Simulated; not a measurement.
# Geometry relaxation, with input and output: BP$_{12}$ (part 1 of 2)

The run: geometry relaxation of BP$_{12}$ (slab, 13 atoms in the cell). Method and program: DFT PBE+D3(BJ), scalar-relativistic, plane waves, PAW, no spin polarisation.

The structure derives from an entry of the Crystallography Open Database. The input holds or restrains some coordinates. Forces given for the steps count only the free coordinates. It belongs to a series of runs on one base structure; here: B put near a hollow P-P-P site.

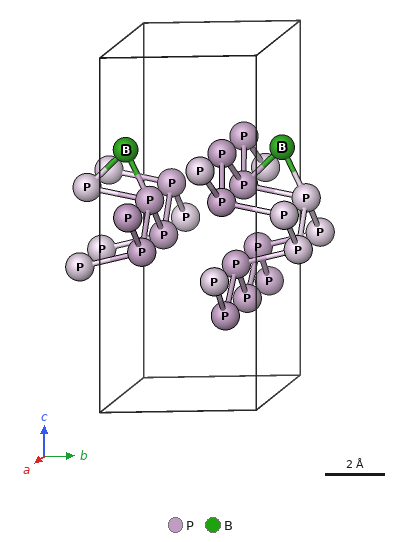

*The input geometry (ball-and-stick view of the cell of the calculation, with the vacuum cut short, seen slightly off an axis; neighbours outside the cell are drawn fainter). An atom can appear more than once, as a periodic image.*

Input file:
```yaml
crystal:
  lattice:
    - [6.6450486461, 0.0, 0.0]
    - [-1.6612621615, 5.0957604091, 0.0]
    - [0.0, 0.0, 24.6510746694]
  atoms:
    - { symbol: P, position: [0.4468098277, 0.7872393108, 0.3448125534] }
    - { symbol: P, position: [0.9468098277, 0.7872393108, 0.3448125534] }
    - { symbol: P, position: [0.1968098277, 0.7872393108, 0.4050214038] }
    - { symbol: P, position: [0.6968098277, 0.7872393108, 0.4050214038] }
    - { symbol: P, position: [0.3031901723, 0.2127606892, 0.429329392] }
    - { symbol: P, position: [0.8031901723, 0.2127606892, 0.429329392] }
    - { symbol: P, position: [0.0479243821, 0.1918003676, 0.4898410873] }
    - { symbol: P, position: [0.5479243821, 0.1918003676, 0.4898410873] }
    - { symbol: P, position: [0.4397086658, 0.7619896223, 0.5041806792] }
    - { symbol: P, position: [0.9397086658, 0.7619896223, 0.5041806792] }
    - { symbol: P, position: [0.1711707447, 0.6886726252, 0.5599651068] }
    - { symbol: P, position: [0.6711707447, 0.6886726252, 0.5599651068] }
    - { symbol: B, position: [0.515250471, 0.0288744134, 0.5599651068] }
basis:
  ecutwfc: 420
kpoints:
  mp_grid: { grid: [5, 6, 1] }
hamiltonian:
  xc: pbe
  dispersion: d3bj
scf:
  occupations: { method: gaussian, width: 0.1 }
output:
  forces: true
  eigenvalues: true
relax:
  adjacent_minimum: "off"
  f_tol: 0.02
  max_steps: 70
  constraints: [{ sites: [0, 1, 2, 3, 4, 5] }]
efield:
  axis: 3
  dipole_correction: true
  ramp_width: 0.04
```

Launched with:
```bash
dft run input.yaml --threads 4 --pin off --max-ram 10240MiB --backend cpu --events-out ev --progress --plain --runs-dir out
```

Log:
```
Engine: dft, aarch64-unknown-linux-gnu
Pseudopotentials: kind: paw
Pseudopotential: P, paw, valence charge 5, recommended cutoff 420 eV (normal), P.paw
Pseudopotential: B, paw, valence charge 3, recommended cutoff 420 eV (normal), B.paw
Functional definition: PBE
  parameter kappa = 0.804
  parameter beta = 0.06672455060314922
  exchange = pbe_x(kappa = kappa, mu = beta*pi^2/3)
  correlation = pbe_c(beta = beta)
Crystal: 13 atoms, lattice volume = 834.724 Å³
Basis set: ecut = 420 eV, 16253 PW (Γ), exchange–correlation on 90×72×360 points (8 copies of the dense FFT grid, shifted against one another)
Bands: 45, of which v1, the nominal top of the filled ones, is band 32 counted from 1 (31 counted from 0)
Symmetry: 1 space group operations
Space group: P1 (ITA 1), of the structure as read, at distance tolerance 9.4e-5 Å
k-points: 16 of 30 (time reversal used)
Non-local potential: P, projectors of the file, l = 0: 2, l = 1: 2, l = 2: 2
Non-local potential: B, projectors of the file, l = 0: 2, l = 1: 2, l = 2: 1
PAW form: soft (Blöchl's): semilocal exchange-correlation on the pseudo side does not see the compensation charge
PAW one-centre angular grid: P, 110 points (default); XC on 64 Gauss nodes
PAW one-centre angular grid: B, 110 points (default); XC on 64 Gauss nodes
Initial density: superposition of atomic densities (neutral atoms: chi_scale 0, normalization atom), corrected by the library's trained network
Initial wavefunctions: pseudopotential atomic-orbital guess
Functional: x = pbe(κ = 0.804, μ = 0.2195149727645171), c = pbe(β = 0.06672455060314922)
SCF iter   1: F=—  HF=-9221.561031 eV  |F-HF|=—  |Δ(HF+E_count)|=         —  Δρ=2.74e-3  dr2=9.74e-2  ethr=1.77e-3  p=0.056 e·Å  D=1.22e-2 V/Å  ΔV_dip=-0.30 eV  dr2_dipole=1.70e-3  V_vac-E_F(+/−)=5.32/5.62 eV  ⟨swp⟩=13.8  Hψ=5118  notcnv=0
efield: sawtooth ramp at fractional position 0.9324 (placed from the atoms, in the widest stretch of the axis that holds none; the zero of the levels goes with the place), width 0.0400; the density the first Hamiltonian is built on has a dipole p = 0.056 e·Å; the dipole correction subtracts the counter field D = 1.22e-2 V/Å, which shifts the + side's vacuum level by -0.30 eV against the − side's; the planar-averaged density in the ramp window peaks in size at 8.1e-7 e/Å³
preconditioner: auto → LDOS  [metal: Δε(μ)=0.018 eV  Ē_g=8.586 eV  σ=0.100 eV  W_gap=0.10  n_scr=74 (ndim 8)  ℏωp=10.2 eV  f_vac=0.643  D(μ)=6.87/eV (n_scr^D=18)  β→1.0]
SCF iter   2: F=—  HF=-9221.554124 eV  |F-HF|=—  |Δ(HF+E_count)|=   6.91e-3  Δρ=1.28e-3  dr2=3.86e-2  ethr=1.55e-4  p=0.043 e·Å  D=9.41e-3 V/Å  ΔV_dip=-0.23 eV  dr2_dipole=8.24e-4  V_vac-E_F(+/−)=5.15/5.38 eV  ⟨swp⟩=2.2  Hψ=1420  notcnv=0  defer=29
SCF iter   3: F=—  HF=-9221.548855 eV  |F-HF|=—  |Δ(HF+E_count)|=   5.27e-3  Δρ=5.49e-4  dr2=7.84e-3  ethr=6.13e-5  p=0.041 e·Å  D=8.93e-3 V/Å  ΔV_dip=-0.22 eV  dr2_dipole=2.76e-4  V_vac-E_F(+/−)=5.18/5.40 eV  ⟨swp⟩=2.1  Hψ=1086  notcnv=0  defer=29
SCF iter   4: F=—  HF=-9221.547677 eV  |F-HF|=—  |Δ(HF+E_count)|=   1.18e-3  Δρ=2.35e-4  dr2=1.59e-3  ethr=1.24e-5  p=0.040 e·Å  D=8.76e-3 V/Å  ΔV_dip=-0.22 eV  dr2_dipole=1.38e-4  V_vac-E_F(+/−)=5.16/5.38 eV  ⟨swp⟩=2.7  Hψ=1373  notcnv=0  defer=11
SCF iter   5: F=—  HF=-9221.547569 eV  |F-HF|=—  |Δ(HF+E_count)|=   1.08e-4  Δρ=1.20e-4  dr2=5.06e-4  ethr=2.53e-6  p=0.038 e·Å  D=8.34e-3 V/Å  ΔV_dip=-0.21 eV  dr2_dipole=8.45e-5  V_vac-E_F(+/−)=5.16/5.37 eV  ⟨swp⟩=2.1  Hψ=1019  notcnv=0  defer=9
SCF iter   6: F=—  HF=-9221.547551 eV  |F-HF|=—  |Δ(HF+E_count)|=   1.75e-5  Δρ=5.50e-5  dr2=1.14e-4  ethr=8.03e-7  p=0.038 e·Å  D=8.15e-3 V/Å  ΔV_dip=-0.20 eV  dr2_dipole=2.25e-5  V_vac-E_F(+/−)=5.16/5.37 eV  ⟨swp⟩=1.0  Hψ=624  notcnv=0  defer=9
SCF iter   7: F=—  HF=-9221.547545 eV  |F-HF|=—  |Δ(HF+E_count)|=   6.47e-6  Δρ=2.10e-5  dr2=1.15e-5  ethr=1.81e-7  p=0.038 e·Å  D=8.14e-3 V/Å  ΔV_dip=-0.20 eV  dr2_dipole=2.84e-6  V_vac-E_F(+/−)=5.17/5.37 eV  ⟨swp⟩=2.2  Hψ=908  notcnv=0  defer=9
SCF iter   8: F=-9221.547546 eV  HF=-9221.547547 eV  |F-HF|=6.85e-7  |Δ(HF+E_count)|=   2.27e-6  Δρ=8.20e-6  dr2=1.61e-6  ethr=1.59e-8  p=0.038 e·Å  D=8.22e-3 V/Å  ΔV_dip=-0.20 eV  dr2_dipole=2.33e-7  V_vac-E_F(+/−)=5.17/5.37 eV  ⟨swp⟩=14.6  Hψ=4065  notcnv=0
SCF 1 converged in 8 iterations: F = -9221.547546 eV  dr2 = 1.61e-6
  greatest PAW one-centre occupation: 0.826 electrons in one spin orbital (limit 2), on the P atom at site 4 (counted from 0), in its partial waves of l = 0
relax step   1: F+E_penalty+E_count = -9221.54754637 eV  Δ(F+E_penalty+E_count) = +0.000e0 eV  max|allowed force component| = 2.852e0 eV/Å  Δτ_max = 0.0000 Å  (8 SCF iters, dr2 threshold 1.00e-5 eV, accepted)
Initial density: handed on by an earlier stage of this run
Initial wavefunctions: those handed on with the density
iter 1 solved again at ethr=3.54e-4 eV; its pass at ethr=3.10e-3 eV (dr2=2.23e-1 eV) is discarded
SCF iter   1: F=—  HF=-9222.643420 eV  |F-HF|=—  |Δ(HF+E_count)|=         —  Δρ=4.59e-3  dr2=2.22e-1  ethr=3.54e-4  p=0.038 e·Å  D=8.22e-3 V/Å  ΔV_dip=-0.20 eV  dr2_dipole=1.33e-2  V_vac-E_F(+/−)=5.13/5.34 eV  ⟨swp⟩=1.9  Hψ=3624  notcnv=0  defer=67
efield: sawtooth ramp at fractional position 0.9324 (handed on by an earlier solve), width 0.0400; the density the first Hamiltonian is built on has a dipole p = 0.038 e·Å; the dipole correction subtracts the counter field D = 8.22e-3 V/Å, which shifts the + side's vacuum level by -0.20 eV against the − side's; the planar-averaged density in the ramp window peaks in size at 1.5e-7 e/Å³
preconditioner: auto → LDOS  [metal: Δε(μ)=0.076 eV  Ē_g=8.643 eV  σ=0.100 eV  W_gap=0.41  n_scr=74 (ndim 8)  ℏωp=10.2 eV  f_vac=0.642  D(μ)=6.03/eV (n_scr^D=18)  β→1.0]
SCF iter   2: F=—  HF=-9222.631083 eV  |F-HF|=—  |Δ(HF+E_count)|=   1.23e-2  Δρ=2.48e-3  dr2=1.59e-1  ethr=3.52e-4  p=0.080 e·Å  D=1.73e-2 V/Å  ΔV_dip=-0.43 eV  dr2_dipole=5.79e-3  V_vac-E_F(+/−)=4.90/5.32 eV  ⟨swp⟩=2.9  Hψ=1196  notcnv=0  defer=67
SCF iter   3: F=—  HF=-9222.603543 eV  |F-HF|=—  |Δ(HF+E_count)|=   2.75e-2  Δρ=1.04e-3  dr2=2.68e-2  ethr=2.52e-4  p=0.072 e·Å  D=1.57e-2 V/Å  ΔV_dip=-0.39 eV  dr2_dipole=3.24e-3  V_vac-E_F(+/−)=4.94/5.33 eV  ⟨swp⟩=2.0  Hψ=1102  notcnv=0  defer=67
SCF iter   4: F=—  HF=-9222.599392 eV  |F-HF|=—  |Δ(HF+E_count)|=   4.15e-3  Δρ=4.72e-4  dr2=8.53e-3  ethr=4.25e-5  p=0.080 e·Å  D=1.72e-2 V/Å  ΔV_dip=-0.42 eV  dr2_dipole=1.30e-3  V_vac-E_F(+/−)=4.91/5.34 eV  ⟨swp⟩=2.5  Hψ=1269  notcnv=0  defer=91
SCF iter   5: F=—  HF=-9222.598715 eV  |F-HF|=—  |Δ(HF+E_count)|=   6.77e-4  Δρ=2.23e-4  dr2=1.34e-3  ethr=1.35e-5  p=0.083 e·Å  D=1.79e-2 V/Å  ΔV_dip=-0.44 eV  dr2_dipole=1.88e-4  V_vac-E_F(+/−)=4.90/5.34 eV  ⟨swp⟩=2.8  Hψ=984  notcnv=0  defer=91
SCF iter   6: F=—  HF=-9222.598524 eV  |F-HF|=—  |Δ(HF+E_count)|=   1.91e-4  Δρ=7.88e-5  dr2=2.00e-4  ethr=2.13e-6  p=0.084 e·Å  D=1.83e-2 V/Å  ΔV_dip=-0.45 eV  dr2_dipole=3.29e-5  V_vac-E_F(+/−)=4.89/5.34 eV  ⟨swp⟩=2.2  Hψ=938  notcnv=0  defer=91
SCF iter   7: F=-9222.598497 eV  HF=-9222.598519 eV  |F-HF|=2.18e-5  |Δ(HF+E_count)|=   5.40e-6  Δρ=3.47e-5  dr2=3.07e-5  ethr=1.59e-7  p=0.085 e·Å  D=1.84e-2 V/Å  ΔV_dip=-0.45 eV  dr2_dipole=1.22e-6  V_vac-E_F(+/−)=4.89/5.35 eV  ⟨swp⟩=14.7  Hψ=4795  notcnv=0
SCF 2 converged in 7 iterations: F = -9222.598497 eV  dr2 = 3.07e-5
relax step   2: F+E_penalty+E_count = -9222.59849712 eV  Δ(F+E_penalty+E_count) = -1.051e0 eV  max|allowed force component| = 1.998e0 eV/Å  Δτ_max = 0.1924 Å  (7 SCF iters, dr2 threshold 1.00e-4 eV, accepted)
[... from here on the SCF iterations and repeated set-up lines of each step are left out, up to the last step ...]
SCF 3 converged in 6 iterations: F = -9223.153804 eV  dr2 = 7.04e-5
relax step   3: F+E_penalty+E_count = -9223.15380384 eV  Δ(F+E_penalty+E_count) = -5.553e-1 eV  max|allowed force component| = 7.123e-1 eV/Å  Δτ_max = 0.1945 Å  (6 SCF iters, dr2 threshold 1.00e-4 eV, accepted)
SCF 4 converged in 6 iterations: F = -9223.232920 eV  dr2 = 3.57e-5
relax step   4: F+E_penalty+E_count = -9223.23291982 eV  Δ(F+E_penalty+E_count) = -7.912e-2 eV  max|allowed force component| = 3.553e-1 eV/Å  Δτ_max = 0.1907 Å  (6 SCF iters, dr2 threshold 6.45e-5 eV, accepted)
SCF 5 converged in 7 iterations: F = -9223.291156 eV  dr2 = 1.67e-6
relax step   5: F+E_penalty+E_count = -9223.29115606 eV  Δ(F+E_penalty+E_count) = -5.824e-2 eV  max|allowed force component| = 4.922e-1 eV/Å  Δτ_max = 0.0917 Å  (7 SCF iters, dr2 threshold 1.60e-5 eV, accepted)
SCF 6 converged in 6 iterations: F = -9223.408971 eV  dr2 = 1.95e-5
relax step   6: F+E_penalty+E_count = -9223.40897088 eV  Δ(F+E_penalty+E_count) = -1.178e-1 eV  max|allowed force component| = 5.444e-1 eV/Å  Δτ_max = 0.1643 Å  (6 SCF iters, dr2 threshold 6.03e-5 eV, accepted)
SCF 7 converged in 6 iterations: F = -9223.508456 eV  dr2 = 7.62e-6
relax step   7: F+E_penalty+E_count = -9223.50845612 eV  Δ(F+E_penalty+E_count) = -9.949e-2 eV  max|allowed force component| = 3.455e-1 eV/Å  Δτ_max = 0.1912 Å  (6 SCF iters, dr2 threshold 1.00e-4 eV, accepted)
SCF 8 converged in 6 iterations: F = -9223.500040 eV  dr2 = 8.91e-6
relax step   8: F+E_penalty+E_count = -9223.50004017 eV  Δ(F+E_penalty+E_count) = +8.416e-3 eV  max|allowed force component| = 4.076e-1 eV/Å  Δτ_max = 0.1242 Å  (6 SCF iters, dr2 threshold 4.81e-5 eV, rejected (line search))
SCF 9 converged in 8 iterations: F = -9223.541208 eV  dr2 = 4.42e-8
relax step   9: F+E_penalty+E_count = -9223.54120753 eV  Δ(F+E_penalty+E_count) = -3.275e-2 eV  max|allowed force component| = 1.745e-1 eV/Å  Δτ_max = 0.0594 Å  (8 SCF iters, accepted)
SCF 10 converged in 6 iterations: F = -9223.574682 eV  dr2 = 4.34e-6
relax step  10: F+E_penalty+E_count = -9223.57468198 eV  Δ(F+E_penalty+E_count) = -3.347e-2 eV  max|allowed force component| = 1.725e-1 eV/Å  Δτ_max = 0.1000 Å  (6 SCF iters, dr2 threshold 7.76e-6 eV, accepted)
SCF 11 converged in 6 iterations: F = -9223.624728 eV  dr2 = 6.37e-6
relax step  11: F+E_penalty+E_count = -9223.62472784 eV  Δ(F+E_penalty+E_count) = -5.005e-2 eV  max|allowed force component| = 1.580e-1 eV/Å  Δτ_max = 0.1472 Å  (6 SCF iters, dr2 threshold 7.58e-6 eV, accepted)
SCF 12 converged in 7 iterations: F = -9223.681755 eV  dr2 = 6.73e-6
relax step  12: F+E_penalty+E_count = -9223.68175470 eV  Δ(F+E_penalty+E_count) = -5.703e-2 eV  max|allowed force component| = 3.271e-1 eV/Å  Δτ_max = 0.1950 Å  (7 SCF iters, dr2 threshold 2.10e-5 eV, accepted)
SCF 13 converged in 6 iterations: F = -9223.734965 eV  dr2 = 2.49e-5
relax step  13: F+E_penalty+E_count = -9223.73496546 eV  Δ(F+E_penalty+E_count) = -5.321e-2 eV  max|allowed force component| = 3.907e-1 eV/Å  Δτ_max = 0.1949 Å  (6 SCF iters, dr2 threshold 8.98e-5 eV, accepted)
SCF 14 converged in 5 iterations: F = -9223.781720 eV  dr2 = 5.14e-5
relax step  14: F+E_penalty+E_count = -9223.78172023 eV  Δ(F+E_penalty+E_count) = -4.675e-2 eV  max|allowed force component| = 2.206e-1 eV/Å  Δτ_max = 0.2000 Å  (5 SCF iters, dr2 threshold 1.00e-4 eV, accepted)
SCF 15 converged in 7 iterations: F = -9223.807438 eV  dr2 = 1.90e-6
relax step  15: F+E_penalty+E_count = -9223.80743831 eV  Δ(F+E_penalty+E_count) = -2.572e-2 eV  max|allowed force component| = 3.862e-1 eV/Å  Δτ_max = 0.1952 Å  (7 SCF iters, dr2 threshold 1.55e-5 eV, accepted)
SCF 16 converged in 5 iterations: F = -9223.813969 eV  dr2 = 1.31e-5
relax step  16: F+E_penalty+E_count = -9223.81396926 eV  Δ(F+E_penalty+E_count) = -6.531e-3 eV  max|allowed force component| = 1.989e-1 eV/Å  Δτ_max = 0.1110 Å  (5 SCF iters, dr2 threshold 4.76e-5 eV, accepted)
SCF 17 converged in 5 iterations: F = -9223.819331 eV  dr2 = 1.02e-5
relax step  17: F+E_penalty+E_count = -9223.81933069 eV  Δ(F+E_penalty+E_count) = -5.361e-3 eV  max|allowed force component| = 1.682e-1 eV/Å  Δτ_max = 0.0540 Å  (5 SCF iters, dr2 threshold 1.05e-5 eV, accepted)
SCF 18 converged in 5 iterations: F = -9223.821301 eV  dr2 = 2.07e-6
relax step  18: F+E_penalty+E_count = -9223.82130092 eV  Δ(F+E_penalty+E_count) = -1.970e-3 eV  max|allowed force component| = 3.452e-2 eV/Å  Δτ_max = 0.0224 Å  (5 SCF iters, dr2 threshold 7.50e-6 eV, accepted)
SCF 19 converged in 6 iterations: F = -9223.821707 eV  dr2 = 9.66e-8
relax step  19: F+E_penalty+E_count = -9223.82170663 eV  Δ(F+E_penalty+E_count) = -4.057e-4 eV  max|allowed force component| = 2.504e-2 eV/Å  Δτ_max = 0.0162 Å  (6 SCF iters, accepted)
SCF iter   1: F=—  HF=-9223.821813 eV  |F-HF|=—  |Δ(HF+E_count)|=         —  Δρ=9.84e-5  dr2=6.27e-5  ethr=9.74e-7  p=-0.015 e·Å  D=-3.23e-3 V/Å  ΔV_dip=0.08 eV  dr2_dipole=1.67e-6  V_vac-E_F(+/−)=5.52/5.44 eV  ⟨swp⟩=3.1  Hψ=1707  notcnv=0
efield: sawtooth ramp at fractional position 0.9324 (handed on by an earlier solve), width 0.0400; the density the first Hamiltonian is built on has a dipole p = -0.015 e·Å; the dipole correction subtracts the counter field D = -3.23e-3 V/Å, which shifts the + side's vacuum level by +0.08 eV against the − side's; the planar-averaged density in the ramp window peaks in size at 1.1e-7 e/Å³
preconditioner: auto → LDOS  [metal: Δε(μ)=0.012 eV  Ē_g=8.597 eV  σ=0.100 eV  W_gap=0.07  n_scr=74 (ndim 8)  ℏωp=10.2 eV  f_vac=0.627  D(μ)=8.72/eV (n_scr^D=40)  β→1.0]
SCF iter   2: F=—  HF=-9223.821814 eV  |F-HF|=—  |Δ(HF+E_count)|=   1.61e-6  Δρ=3.27e-5  dr2=2.01e-5  ethr=9.95e-8  p=-0.014 e·Å  D=-3.12e-3 V/Å  ΔV_dip=0.08 eV  dr2_dipole=2.10e-9  V_vac-E_F(+/−)=5.51/5.44 eV  ⟨swp⟩=2.1  Hψ=1364  notcnv=0
SCF iter   3: F=—  HF=-9223.821812 eV  |F-HF|=—  |Δ(HF+E_count)|=   2.86e-6  Δρ=1.63e-5  dr2=6.22e-6  ethr=3.19e-8  p=-0.014 e·Å  D=-3.13e-3 V/Å  ΔV_dip=0.08 eV  dr2_dipole=2.31e-8  V_vac-E_F(+/−)=5.51/5.44 eV  ⟨swp⟩=2.1  Hψ=1148  notcnv=0
SCF iter   4: F=—  HF=-9223.821811 eV  |F-HF|=—  |Δ(HF+E_count)|=   1.10e-6  Δρ=4.74e-6  dr2=4.68e-7  ethr=9.87e-9  p=-0.014 e·Å  D=-3.13e-3 V/Å  ΔV_dip=0.08 eV  dr2_dipole=3.70e-9  V_vac-E_F(+/−)=5.51/5.44 eV  ⟨swp⟩=2.4  Hψ=1142  notcnv=0
SCF iter   5: F=-9223.821810 eV  HF=-9223.821811 eV  |F-HF|=3.96e-8  |Δ(HF+E_count)|=   5.69e-9  Δρ=1.87e-6  dr2=8.75e-8  ethr=1.59e-10  p=-0.014 e·Å  D=-3.12e-3 V/Å  ΔV_dip=0.08 eV  dr2_dipole=2.37e-9  V_vac-E_F(+/−)=5.51/5.44 eV  ⟨swp⟩=12.2  Hψ=4022  notcnv=0
SCF 20 converged in 5 iterations: F = -9223.821810 eV  dr2 = 8.75e-8
relax step  20: F+E_penalty+E_count = -9223.82181047 eV  Δ(F+E_penalty+E_count) = -1.038e-4 eV  max|allowed force component| = 7.450e-3 eV/Å  Δτ_max = 0.0040 Å  (5 SCF iters, accepted)
```

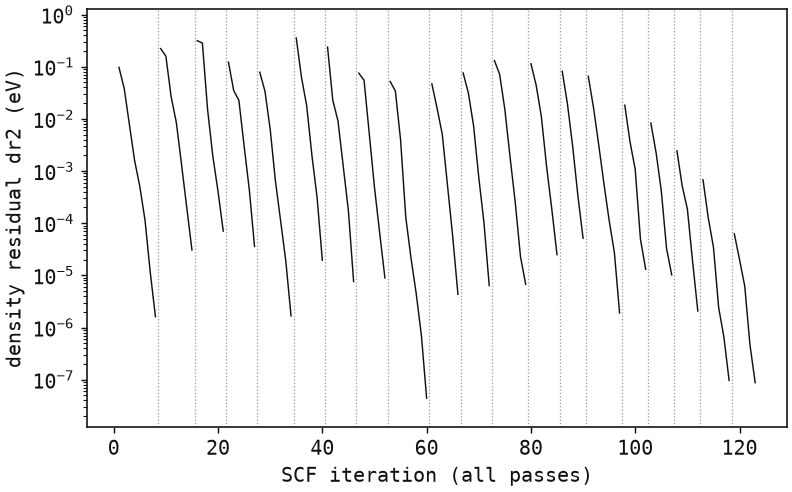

*Convergence of the self-consistent field: density residual dr2 against the SCF iteration. The dotted lines part the SCF passes of the relaxation: geometry steps, rejected trials and re-solves on a re-selected basis.*

The 20 passes take 5 to 8 iterations each, 123 in all.

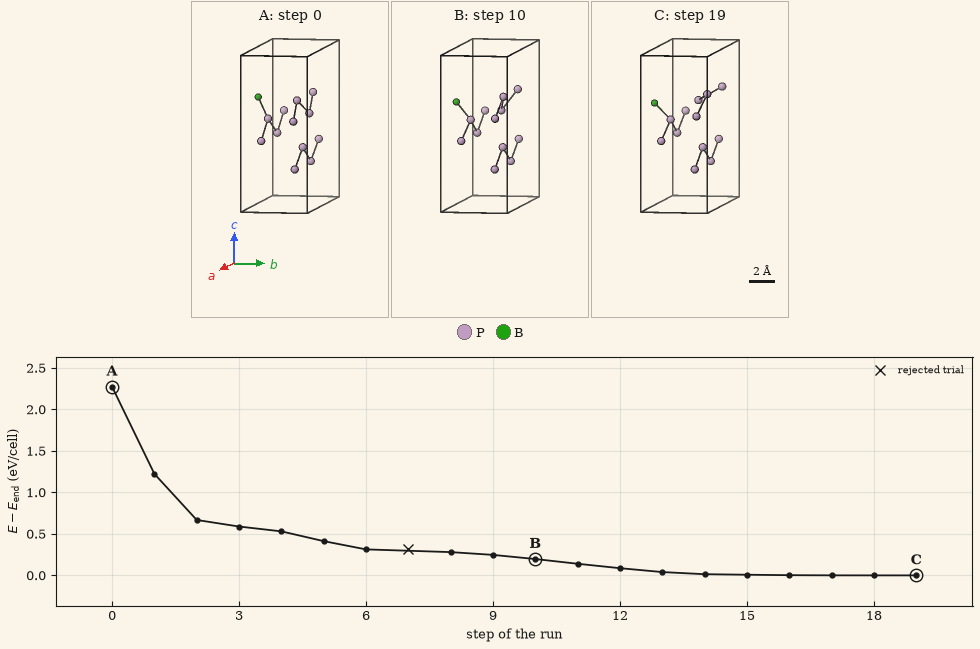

*Frames of the restrained relaxation (ball-and-stick view of the cell of the calculation, with the vacuum cut short, seen slightly off an axis) above the curves, on which the letters mark them (the first geometry is step 0 here and step 1 in the log).*

The PBE+D3(BJ) relaxation behind this (13 atoms in its input) needed 7.2 min on 4 threads of Arm Neoverse V1, with a peak memory of 1.4 GiB. The host was shared with other jobs. The program was a development build.
